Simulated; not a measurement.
# BaRh₂P₂: crystal structure

BaRh₂P₂ in the tetragonal space group I4/mmm, with a = 3.918 Å and c = 12.520 Å. This is the relaxed structure, by PBE with D3(BJ) dispersion.

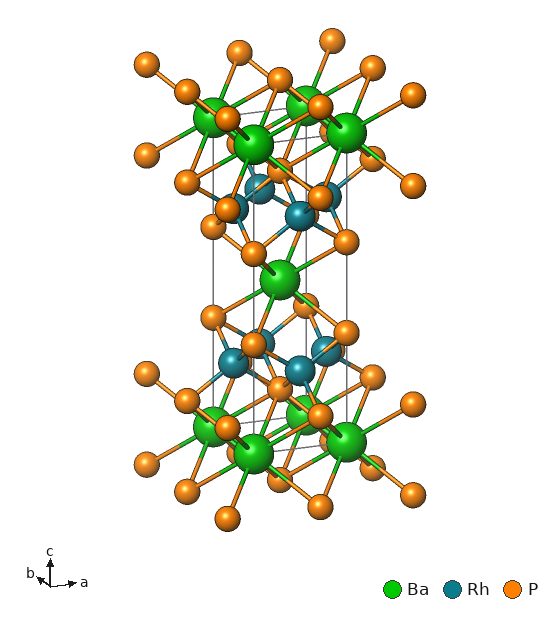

The frame is the conventional cell. Atoms beyond the cell are drawn where they complete the neighbours of those inside.

**By how many P atoms is Ba surrounded, and in which shape?** Eight P, at the corners of a cube, 3.32 Å away.

**How many P atoms surround each Rh, and how are they arranged?** Four P, at the corners of a tetrahedron, 2.35 Å away.

**And seen from P: to which atoms is it bound?** To four Ba and four Rh.

Measured cost: 18 s on 8 threads of Arm Neoverse V1, shared host (cell relaxation, PBE+D3(BJ), BaP2Rh2, 5 atoms, k-mesh 10×10×10, cutoff 420 eV).
